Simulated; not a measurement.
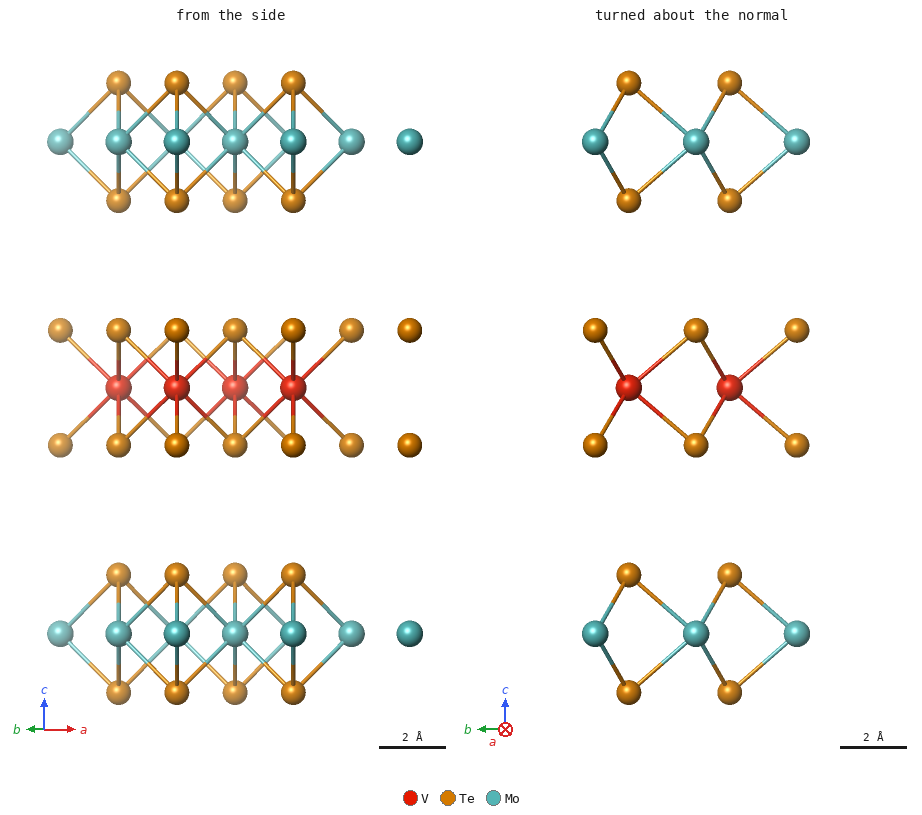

A ball-and-stick picture of a periodic slab, seen from the side and turned about the normal. The surface normal points up in side views; the vacuum is left out. 2×2 cells are drawn in the plane, with atoms at the edges repeated.

The cell holds 1 V, 6 Te, 2 Mo.

Are the two faces alike, and what ends them?

Answer. The top face ends in Te, the bottom face in Te. The two faces are alike.

What is the slab's thickness, atom centre to atom centre?

Answer. About 19 Å from the lowest to the highest atom.

Count the planes and say what each contains, starting at the top.

Answer. Nine planes: Te / Mo / Te / Te / V / Te / Te / Mo / Te.

The model was built from a structure type filled with these elements by a generator (whether the compound takes this form wasn't checked). This is the structure after a relaxation with DFT PBE, scalar-relativistic, plane waves, PAW.

The PBE cell relaxation behind this (9 atoms in its input) took 4 min of wall time on 4 threads of Intel Xeon 6975P-C (Granite Rapids), with a peak memory of 1.8 GiB. The host was shared with other jobs. The program was a development build.
